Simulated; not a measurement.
**Charge state 0 of Be_Al in AlP (F-43m)**

One charge state (0) of a substitutional impurity in AlP (F-43m), run in a cell of 64 host atoms with 1 Al taken out and 1 Be put in.

Calculated with an electronic-structure code; plane-wave PAW DFT, PBE; relaxation and single points of a defect supercell.

### Step 1. The starting structure

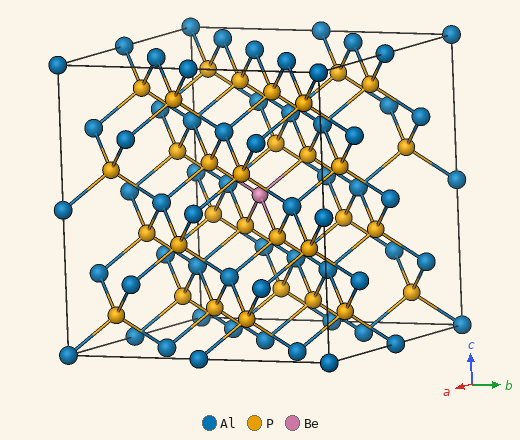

The cell as given, slightly off an axis (aluminium blue, phosphorus orange, beryllium pink). Bonds to atoms that aren't drawn are left out. Some periodic images of atoms are drawn too.

The cell holds 64 atoms: 31 Al, 32 P and 1 Be. Its edges and angles: a = 11.014 Å, b = 11.014 Å, c = 11.014 Å, α = 90.0°, β = 90.0°, γ = 90.0°. It derives from AlP (space group F-43m). Nearest the centre at fractional (0.500, 0.500, 0.500): Be57 at 0.00 Å, P53 at 2.38 Å, P31 at 2.38 Å, P8 at 2.38 Å, P46 at 2.38 Å, Al28 at 3.89 Å, Al58 at 3.89 Å, Al27 at 3.89 Å.

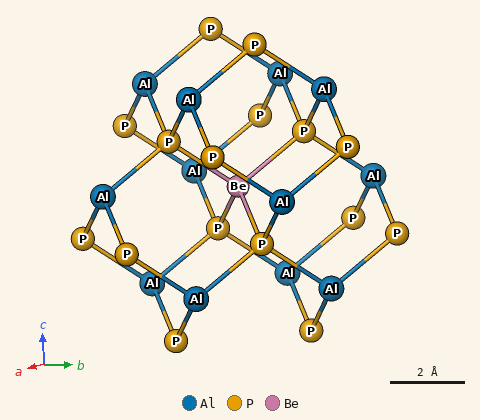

The atoms within 5 Å of the centre.

Screening for the image-charge correction: ε∞ = 8.12, ε0 = 10.38, from a response run on this crystal (DFPT, PBE) at that run's own cell.

The cell's shortest repeat is 11.0 Å.

Spin is on, and the cell's moment is fixed at 1 μB.

### Step 2. Relaxing the atoms, PBE

Random displacements of about 0.05 Å break the site symmetry at the start, so that the relaxation can reach a distorted minimum if there is one. Forces are taken at the zone centre alone. The electron count is odd, so at least one spin is unpaired; this run locks the moment at 1 μB.

Contents of q0_M1.relax_smeared/input.yaml:

```yaml
crystal:
  lattice:
    - [11.01411828, 0.0, 0.0]
    - [0.0, 0.0, -11.01411828]
    - [0.0, 11.01411828, 0.0]
  atoms:
    - { symbol: Al, position: [0.0, 0.0, 0.0] }
    - { symbol: Al, position: [0.0, 0.25, 0.25] }
    - { symbol: Al, position: [0.25, 0.0, 0.25] }
    - { symbol: Al, position: [0.25, 0.25, 0.0] }
    - { symbol: P, position: [0.125, 0.125, 0.375] }
    - { symbol: P, position: [0.125, 0.375, 0.125] }
    - { symbol: P, position: [0.375, 0.125, 0.125] }
    - { symbol: P, position: [0.375, 0.375, 0.375] }
    - { symbol: Al, position: [0.0, 0.0, 0.5] }
    - { symbol: Al, position: [0.0, 0.25, 0.75] }
    - { symbol: Al, position: [0.25, 0.0, 0.75] }
    - { symbol: Al, position: [0.25, 0.25, 0.5] }
    - { symbol: P, position: [0.125, 0.125, 0.875] }
    - { symbol: P, position: [0.125, 0.375, 0.625] }
    - { symbol: P, position: [0.375, 0.125, 0.625] }
    - { symbol: P, position: [0.375, 0.375, 0.875] }
    - { symbol: Al, position: [0.0, 0.5, 0.0] }
    - { symbol: Al, position: [0.0, 0.75, 0.25] }
    - { symbol: Al, position: [0.25, 0.5, 0.25] }
    - { symbol: Al, position: [0.25, 0.75, 0.0] }
    - { symbol: P, position: [0.125, 0.625, 0.375] }
    - { symbol: P, position: [0.125, 0.875, 0.125] }
    - { symbol: P, position: [0.375, 0.625, 0.125] }
    - { symbol: P, position: [0.375, 0.875, 0.375] }
    - { symbol: Al, position: [0.0, 0.5, 0.5] }
    - { symbol: Al, position: [0.0, 0.75, 0.75] }
    - { symbol: Al, position: [0.25, 0.5, 0.75] }
    - { symbol: Al, position: [0.25, 0.75, 0.5] }
    - { symbol: P, position: [0.125, 0.625, 0.875] }
    - { symbol: P, position: [0.125, 0.875, 0.625] }
    - { symbol: P, position: [0.375, 0.625, 0.625] }
    - { symbol: P, position: [0.375, 0.875, 0.875] }
    - { symbol: Al, position: [0.5, 0.0, 0.0] }
    - { symbol: Al, position: [0.5, 0.25, 0.25] }
    - { symbol: Al, position: [0.75, 0.0, 0.25] }
    - { symbol: Al, position: [0.75, 0.25, 0.0] }
    - { symbol: P, position: [0.625, 0.125, 0.375] }
    - { symbol: P, position: [0.625, 0.375, 0.125] }
    - { symbol: P, position: [0.875, 0.125, 0.125] }
    - { symbol: P, position: [0.875, 0.375, 0.375] }
    - { symbol: Al, position: [0.5, 0.0, 0.5] }
    - { symbol: Al, position: [0.5, 0.25, 0.75] }
    - { symbol: Al, position: [0.75, 0.0, 0.75] }
    - { symbol: Al, position: [0.75, 0.25, 0.5] }
    - { symbol: P, position: [0.625, 0.125, 0.875] }
    - { symbol: P, position: [0.625, 0.375, 0.625] }
    - { symbol: P, position: [0.875, 0.125, 0.625] }
    - { symbol: P, position: [0.875, 0.375, 0.875] }
    - { symbol: Al, position: [0.5, 0.5, 0.0] }
    - { symbol: Al, position: [0.5, 0.75, 0.25] }
    - { symbol: Al, position: [0.75, 0.5, 0.25] }
    - { symbol: Al, position: [0.75, 0.75, 0.0] }
    - { symbol: P, position: [0.625, 0.625, 0.375] }
    - { symbol: P, position: [0.625, 0.875, 0.125] }
    - { symbol: P, position: [0.875, 0.625, 0.125] }
    - { symbol: P, position: [0.875, 0.875, 0.375] }
    - { symbol: Be, position: [0.5, 0.5, 0.5] }
    - { symbol: Al, position: [0.5, 0.75, 0.75] }
    - { symbol: Al, position: [0.75, 0.5, 0.75] }
    - { symbol: Al, position: [0.75, 0.75, 0.5] }
    - { symbol: P, position: [0.625, 0.625, 0.875] }
    - { symbol: P, position: [0.625, 0.875, 0.625] }
    - { symbol: P, position: [0.875, 0.625, 0.625] }
    - { symbol: P, position: [0.875, 0.875, 0.875] }
  host:
    repeats: [2, 2, 2]
    atoms:
      - { symbol: Al, position: [0.0, 0.0, 0.0] }
      - { symbol: Al, position: [0.0, 0.5, 0.5] }
      # ... 6 more atoms of the perfect host
basis:
  ecutwfc: 420
  xc_grid: 2
hamiltonian:
  xc: pbe
kpoints:
  mp_grid: { grid: [1, 1, 1] }
magnetization:
  spin_polarized: true
  initial_magnetization: 1
  spin_locking: { lock_magnetization: hard }
scf:
  occupations: { method: fermi_dirac, width: 0.01 }
  max_iter: 60
output:
  forces: true
  charged_corrections:
    epsilon: 8.12
    static_epsilon: 10.38
    defect_position: [0.5, 0.5, 0.5]
relax:
  f_tol: 0.01
  max_steps: 80
  random_displacement: { amplitude: 0.05, seed: 7095 }
checkpoint:
  write: "../q0_M1.relax_smeared.run"
  compress: false
  write_wavefunctions: true
  write_every: 100000
```

Started as:

```
> dft run input.yaml --threads 4 --pin off --max-ram 9420MiB --backend cpu --events-out ev --progress --plain --runs-dir out
```

Numbers of over 12 decimals in the logs are rounded to 6 here.

The log of the run:

```text
[... repeated set-up lines and file paths are left out, and long positions are rounded to six places ...]
Engine: dft, aarch64-unknown-linux-gnu
Pseudopotentials: kind: paw
Pseudopotential: Al, paw, valence charge 3, recommended cutoff 420 eV (normal), Al.paw
Pseudopotential: P, paw, valence charge 5, recommended cutoff 420 eV (normal), P.paw
Pseudopotential: Be, paw, valence charge 2, recommended cutoff 420 eV (normal), Be.paw
Functional definition: PBE
  parameter kappa = 0.804
  parameter beta = 0.066725
  exchange = pbe_x(kappa = kappa, mu = beta*pi^2/3)
  correlation = pbe_c(beta = beta)
Crystal: 64 atoms, lattice volume = 1336.132 Å³
Basis set: ecut = 420 eV, 26001 PW (Γ), exchange–correlation on 150×150×150 points (8 copies of the dense FFT grid, shifted against one another)
Bands: 192, of which v1, the nominal top of the filled ones, is band 128 counted from 1 (127 counted from 0)
Symmetry: 1 space group operations
k-points: 1
Non-local potential: Al, projectors of the file, l = 0: 2, l = 1: 2, l = 2: 1
Non-local potential: P, projectors of the file, l = 0: 2, l = 1: 2, l = 2: 2
Non-local potential: Be, projectors of the file, l = 0: 2, l = 1: 2, l = 2: 1
PAW form: soft (Blöchl's): semilocal exchange-correlation on the pseudo side does not see the compensation charge
PAW one-centre angular grid: Al, 110 points (default); XC on 64 Gauss nodes
PAW one-centre angular grid: P, 110 points (default); XC on 64 Gauss nodes
PAW one-centre angular grid: Be, 110 points (default); XC on 64 Gauss nodes
Initial density: superposition of atomic densities (chi_scale 0.1, normalization cell)
Starting moments: Σ|m| = 1 μB on 64 of 64 sites
Initial wavefunctions: pseudopotential atomic-orbital guess
Functional: x = pbe(κ = 0.804, μ = 0.219515), c = pbe(β = 0.066725)
SCF iter   1: F=—  HF=-40982.899815 eV  |F-HF|=—  |Δ(HF+E_count)|=         —  Δρ=2.37e-2 (↑2.37e-2 ↓2.32e-2)  dr2=4.18e1  dr2_m=3.20e-3  M=1.000 μB ∫|m|=1.001 μB  β_m=0.30  ethr=3.10e-3  ⟨swp⟩=9.0  Hψ=2132  notcnv=0  defer=75
preconditioner: auto → Kerker (q_TF=auto, 2.070 Å⁻¹)  [metal: Δε(μ)=0.001 eV  Ē_g=8.736 eV  σ=0.010 eV  W_gap=0.04  n_scr=202 (ndim 8)  ℏωp=16.2 eV  f_vac=0.000  D(μ)=51.08/eV (n_scr^D=436)]
spin=Collinear: Kerker preconditioning applied to the charge; magnetization (m = ρ↑ − ρ↓) channel mixes plain (no charge-response kernel on spin).
SCF iter   2: F=—  HF=-40977.342476 eV  |F-HF|=—  |Δ(HF+E_count)|=    5.56e0  Δρ=1.77e-2 (↑1.77e-2 ↓1.73e-2)  dr2=2.25e1  dr2_m=1.69e-3  M=1.000 μB ∫|m|=1.004 μB  β_m=0.65  ethr=3.10e-3  ⟨swp⟩=2.0  Hψ=696  notcnv=0  defer=94
SCF iter   3: F=—  HF=-40971.471933 eV  |F-HF|=—  |Δ(HF+E_count)|=    5.87e0  Δρ=2.57e-3 (↑2.57e-3 ↓2.56e-3)  dr2=4.51e-1  dr2_m=1.21e-4  M=1.000 μB ∫|m|=1.055 μB  β_m=0.82  ethr=3.10e-3  ⟨swp⟩=2.0  Hψ=536  notcnv=0  defer=94
SCF iter   4: F=—  HF=-40971.611634 eV  |F-HF|=—  |Δ(HF+E_count)|=   1.40e-1  Δρ=6.96e-4 (↑6.91e-4 ↓6.96e-4)  dr2=4.74e-2  dr2_m=3.34e-5  M=1.000 μB ∫|m|=1.065 μB  β_m=0.91  ethr=1.77e-4  ⟨swp⟩=2.0  Hψ=598  notcnv=0  defer=116
SCF iter   5: F=—  HF=-40971.652483 eV  |F-HF|=—  |Δ(HF+E_count)|=   4.08e-2  Δρ=1.90e-4 (↑1.90e-4 ↓1.90e-4)  dr2=4.05e-3  dr2_m=4.30e-6  M=1.000 μB ∫|m|=1.065 μB  β_m=0.95  ethr=1.86e-5  ⟨swp⟩=3.0  Hψ=548  notcnv=0  defer=116
SCF iter   6: F=—  HF=-40971.654182 eV  |F-HF|=—  |Δ(HF+E_count)|=   1.70e-3  Δρ=4.39e-5 (↑4.25e-5 ↓4.39e-5)  dr2=5.27e-4  dr2_m=4.02e-7  M=1.000 μB ∫|m|=1.064 μB  β_m=0.98  ethr=1.59e-6  ⟨swp⟩=2.0  Hψ=536  notcnv=0  defer=116
SCF iter   7: F=—  HF=-40971.653551 eV  |F-HF|=—  |Δ(HF+E_count)|=   6.32e-4  Δρ=1.59e-5 (↑1.59e-5 ↓1.58e-5)  dr2=1.56e-4  dr2_m=1.17e-8  M=1.000 μB ∫|m|=1.064 μB  β_m=0.99  ethr=2.06e-7  ⟨swp⟩=3.0  Hψ=579  notcnv=0  defer=116
SCF iter   8: F=—  HF=-40971.653540 eV  |F-HF|=—  |Δ(HF+E_count)|=   1.05e-5  Δρ=8.49e-6 (↑7.83e-6 ↓8.49e-6)  dr2=1.30e-5  dr2_m=2.82e-8  M=1.000 μB ∫|m|=1.064 μB  β_m=0.99  ethr=6.11e-8  ⟨swp⟩=2.0  Hψ=407  notcnv=0  defer=116
SCF iter   9: F=-40971.653539 eV  HF=-40971.653539 eV  |F-HF|=2.38e-7  |Δ(HF+E_count)|=   1.06e-6  Δρ=2.26e-6 (↑1.99e-6 ↓2.26e-6)  dr2=8.92e-7  dr2_m=3.58e-9  M=1.000 μB ∫|m|=1.064 μB  ethr=9.80e-10  ⟨swp⟩=4.0  Hψ=1048  notcnv=0
SCF 1 converged in 9 iterations: F = -40971.653539 eV  dr2 = 8.92e-7
  greatest PAW one-centre occupation: 0.778 electrons in one spin orbital (limit 2), on the P atom at site 54 (counted from 0), in its partial waves of l = 0
relax step   1: F+E_penalty+E_count = -40971.65353892 eV  Δ(F+E_penalty+E_count) = +0.000e0 eV  max|allowed force component| = 9.865e-1 eV/Å  Δτ_max = 0.0000 Å  (9 SCF iters, dr2 threshold 2.50e-6 eV, accepted)
[... the SCF cycles and remarks between the steps are left out from here to the last step ...]
relax step   2: F+E_penalty+E_count = -40972.61570611 eV  Δ(F+E_penalty+E_count) = -9.622e-1 eV  max|allowed force component| = 3.384e-1 eV/Å  Δτ_max = 0.1566 Å  (6 SCF iters, dr2 threshold 6.08e-5 eV, accepted)
relax step   3: F+E_penalty+E_count = -40972.70088280 eV  Δ(F+E_penalty+E_count) = -8.518e-2 eV  max|allowed force component| = 3.421e-2 eV/Å  Δτ_max = 0.0341 Å  (6 SCF iters, dr2 threshold 7.16e-6 eV, accepted)
relax step   4: F+E_penalty+E_count = -40972.70230170 eV  Δ(F+E_penalty+E_count) = -1.419e-3 eV  max|allowed force component| = 1.569e-2 eV/Å  Δτ_max = 0.0067 Å  (8 SCF iters, accepted)
relax step   5: F+E_penalty+E_count = -40972.70263612 eV  Δ(F+E_penalty+E_count) = -3.344e-4 eV  max|allowed force component| = 1.689e-2 eV/Å  Δτ_max = 0.0026 Å  (6 SCF iters, accepted)
relax step   6: F+E_penalty+E_count = -40972.70303037 eV  Δ(F+E_penalty+E_count) = -3.942e-4 eV  max|allowed force component| = 2.491e-2 eV/Å  Δτ_max = 0.0024 Å  (6 SCF iters, accepted)
relax step   7: F+E_penalty+E_count = -40972.66277003 eV  Δ(F+E_penalty+E_count) = +4.026e-2 eV  max|allowed force component| = 1.670e-1 eV/Å  Δτ_max = 0.0436 Å  (7 SCF iters, dr2 threshold 6.20e-7 eV, rejected (line search))
relax step   8: F+E_penalty+E_count = -40972.70356966 eV  Δ(F+E_penalty+E_count) = -5.393e-4 eV  max|allowed force component| = 3.366e-2 eV/Å  Δτ_max = 0.0030 Å  (9 SCF iters, accepted)
relax step   9: F+E_penalty+E_count = -40972.66446979 eV  Δ(F+E_penalty+E_count) = +3.910e-2 eV  max|allowed force component| = 1.981e-1 eV/Å  Δτ_max = 0.0475 Å  (7 SCF iters, dr2 threshold 1.13e-6 eV, rejected (line search))
relax step  10: F+E_penalty+E_count = -40972.70406765 eV  Δ(F+E_penalty+E_count) = -4.980e-4 eV  max|allowed force component| = 2.957e-2 eV/Å  Δτ_max = 0.0039 Å  (9 SCF iters, accepted)
relax step  11: F+E_penalty+E_count = -40972.69315113 eV  Δ(F+E_penalty+E_count) = +1.092e-2 eV  max|allowed force component| = 2.194e-1 eV/Å  Δτ_max = 0.0415 Å  (7 SCF iters, dr2 threshold 6.75e-7 eV, rejected (line search))
relax step  12: F+E_penalty+E_count = -40972.70442225 eV  Δ(F+E_penalty+E_count) = -3.546e-4 eV  max|allowed force component| = 1.411e-2 eV/Å  Δτ_max = 0.0047 Å  (8 SCF iters, accepted)
relax step  13: F+E_penalty+E_count = -40972.70444098 eV  Δ(F+E_penalty+E_count) = -1.874e-5 eV  max|allowed force component| = 1.154e-2 eV/Å  Δτ_max = 0.0044 Å  (6 SCF iters, accepted)
SCF iter   1: F=—  HF=-40972.705139 eV  |F-HF|=—  |Δ(HF+E_count)|=         —  Δρ=3.19e-5 (↑2.24e-5 ↓3.19e-5)  dr2=5.23e-5  dr2_m=1.22e-6  M=1.000 μB ∫|m|=1.073 μB  β_m=0.30  ethr=2.71e-7  ⟨swp⟩=4.0  Hψ=882  notcnv=0  defer=116
SCF iter   2: F=—  HF=-40972.704498 eV  |F-HF|=—  |Δ(HF+E_count)|=   6.41e-4  Δρ=2.25e-5 (↑1.58e-5 ↓2.25e-5)  dr2=2.22e-5  dr2_m=6.40e-7  M=1.000 μB ∫|m|=1.073 μB  β_m=0.60  ethr=2.05e-8  ⟨swp⟩=2.0  Hψ=529  notcnv=0  defer=116
SCF iter   3: F=—  HF=-40972.704495 eV  |F-HF|=—  |Δ(HF+E_count)|=   3.41e-6  Δρ=3.67e-6 (↑2.99e-6 ↓3.67e-6)  dr2=5.73e-7  dr2_m=2.59e-8  M=1.000 μB ∫|m|=1.073 μB  β_m=0.78  ethr=8.69e-9  ⟨swp⟩=2.0  Hψ=469  notcnv=0  defer=116
iter 4 did not close the SCF: its close was put off for a magnetic moment that had not settled (scf_convergence_deferred on its scf_iter line)
SCF iter   4: F=-40972.704495 eV  HF=-40972.704495 eV  |F-HF|=1.30e-8  |Δ(HF+E_count)|=   6.67e-8  Δρ=8.57e-7 (↑6.91e-7 ↓8.57e-7)  dr2=5.01e-8  dr2_m=1.77e-9  M=1.000 μB ∫|m|=1.073 μB  β_m=0.80  ethr=3.92e-11  ⟨swp⟩=5.0  Hψ=1146  notcnv=0
SCF iter   5: F=-40972.704495 eV  HF=-40972.704495 eV  |F-HF|=1.34e-9  |Δ(HF+E_count)|=   5.74e-9  Δρ=2.64e-7 (↑2.07e-7 ↓2.64e-7)  dr2=3.70e-9  dr2_m=2.10e-10  M=1.000 μB ∫|m|=1.073 μB  ethr=1.96e-11  ⟨swp⟩=2.0  Hψ=1109  notcnv=0
SCF 14 converged in 5 iterations: F = -40972.704495 eV  dr2 = 3.70e-9
relax step  14: F+E_penalty+E_count = -40972.70449477 eV  Δ(F+E_penalty+E_count) = -5.379e-5 eV  max|allowed force component| = 1.449e-3 eV/Å  Δτ_max = 0.0015 Å  (5 SCF iters, accepted)
NSCF: frozen V_eff on 1 k-points
the band table was solved once a step of the walk had ended and its energy, with any forces and stress, was formed, with the checks that follow a solve (2482 applications of the Hamiltonian). They found nothing against the state; [...]
SCF converged after 5 iterations
Magnetization: 1.0000 μB (128.0000 up, 127.0000 down)
Absolute magnetization: 1.0754 μB (∫|ρ↑−ρ↓|, with the PAW one-centre terms)
Spin contamination: 0.0004 ħ² per cell (⟨S²⟩ above its minimum at these occupations)
Per-site moments (μB) at R_I (Å): [(0.00137455, 0.983083), (0.00115672, 0.982460), (0.00115682, 0.982427), [... 61 left out ...]
Free energy (F): -40972.704495 eV
Harris-Foulkes:  -40972.704495 eV  (|F-HF|=1.34e-9)
Internal energy: -40972.697477 eV  (E = F + TS)
E sigma→0 (E₀):  -40972.700986 eV
Entropy (-TS):   -0.007018 eV (-0.110 meV/atom)
Fermi energy:    4.843691 (↑ 5.601959, ↓ 4.841286) eV
--- Per-component energies (eV) ---
  E_band       = 103.626312
  E_kinetic    = 2979.026798
  E_local      = -2706.555591  (includes V_loc(G=0)·N_el)
  E_nonlocal   = 1412.254561
  E_hartree    = 818.519030
  E_xc         = -3218.389542
  E_vxc        = -2859.606357  (∫ρ·V_xc dr)
  E_paw        = -32770.032467  (= ΣΔE_a)
  E_vpaw       = -358.531135  (= ΣTr[D̂ρ^β])
  E_aug_tail   = 0.000030  (compensation charges beyond the density's cutoff)
  E_ewald      = -7487.520296
  E_smearing   = -0.007018  (= −TS)
  E_closure    = 0.000000  (closes the sum)
  Σ components = -40972.704495   (vs F -40972.704495, Δ=0.00e0)
--- Forces (eV/Å), atoms counted from 1 ---
  atom   1  Al    -0.00009956    -0.00045366     0.00027310
  atom   2  Al    -0.00027185     0.00072621     0.00003278
  [... 5 atoms left out ...]
  atom   8  P     -0.00047174    -0.00064017     0.00017204
  [... 3 atoms left out ...]
  atom  12  Al     0.00015542     0.00071433     0.00023771
  [... 6 atoms left out ...]
  atom  19  Al    -0.00000768     0.00073395    -0.00038290
  [... 7 atoms left out ...]
  atom  27  Al     0.00038312    -0.00055657    -0.00017510
  [... 3 atoms left out ...]
  atom  31  P     -0.00001378     0.00007709    -0.00056222
  [... 10 atoms left out ...]
  atom  42  Al    -0.00040261    -0.00009550     0.00050751
  [... 3 atoms left out ...]
  atom  46  P      0.00124766     0.00123552     0.00119625
  [... 6 atoms left out ...]
  atom  53  P      0.00006107    -0.00048871    -0.00081913
  [... 3 atoms left out ...]
  atom  57  Be    -0.00144817    -0.00046441    -0.00131918
  [... 2 atoms left out ...]
  atom  60  Al    -0.00075780    -0.00018857     0.00025703
  [... 4 atoms left out ...]
  max |Σ_I F_I| component: 3.16e-5 eV/Å
--- Band table (eV) ---
  k-point 0 ↑: bands = ["-6.5785", "-5.7443", "-5.7442", "-5.7287", [... 184 left out ...] "10.7076", "10.7868", "10.7868", "10.7972"]
  k-point 0 ↓: bands = ["-6.5592", "-5.7244", "-5.7243", "-5.7065", [... 184 left out ...] "10.7210", "10.8002", "10.8002", "10.8040"]
--- Relaxed structure (14 steps of the walk, 11 accepted, 0 SCFs on fresh bases) ---
  F+E_penalty+E_count = -40972.70449477 eV   max|allowed force component| = 1.449e-3 eV/Å
  atoms:
    - { symbol: Al, position: [0.000160, 0.000860, -0.000352] }
    - { symbol: Al, position: [0.000342, 0.251351, 0.250132] }
    [... 5 atoms left out ...]
    - { symbol: P, position: [0.382304, 0.383006, 0.381795] }
    [... 3 atoms left out ...]
    - { symbol: Al, position: [0.253856, 0.254563, 0.498252] }
    [... 6 atoms left out ...]
    - { symbol: Al, position: [0.253860, 0.499469, 0.253344] }
    [... 7 atoms left out ...]
    - { symbol: Al, position: [0.253769, 0.502756, 0.746275] }
    [... 3 atoms left out ...]
    - { symbol: P, position: [0.382107, 0.617582, 0.616373] }
    [... 10 atoms left out ...]
    - { symbol: Al, position: [0.502064, 0.254481, 0.746271] }
    [... 3 atoms left out ...]
    - { symbol: P, position: [0.616882, 0.382820, 0.616365] }
    [... 6 atoms left out ...]
    - { symbol: P, position: [0.616893, 0.617584, 0.381599] }
    [... 3 atoms left out ...]
    - { symbol: Be, position: [0.501371, 0.502039, 0.500837] }
    [... 2 atoms left out ...]
    - { symbol: Al, position: [0.746582, 0.747275, 0.497652] }
    [... 4 atoms left out ...]
```

Run time: 2.9 min. Hardware: 4 threads of Arm Neoverse V2, shared host; peak memory 1.7 GiB.

(Continued in part 2 of 3.)

[Logs are printed without paths, hosts, clocks, repeated set-up lines and the standing remarks that a program may print on its own settings, such as how far it seeks lower states.]

[Hosts, paths, dates, database ids (printed as entryN), source tags and the programs' standing remarks are cut or masked in the printed files.]

[A defect's name tells the site on which it was built; relaxed atoms can leave that site.]

[For some hosts the program warned that the k-mesh of the response run may be too coarse for force constants and the static dielectric constant; such warnings are not shown here.]
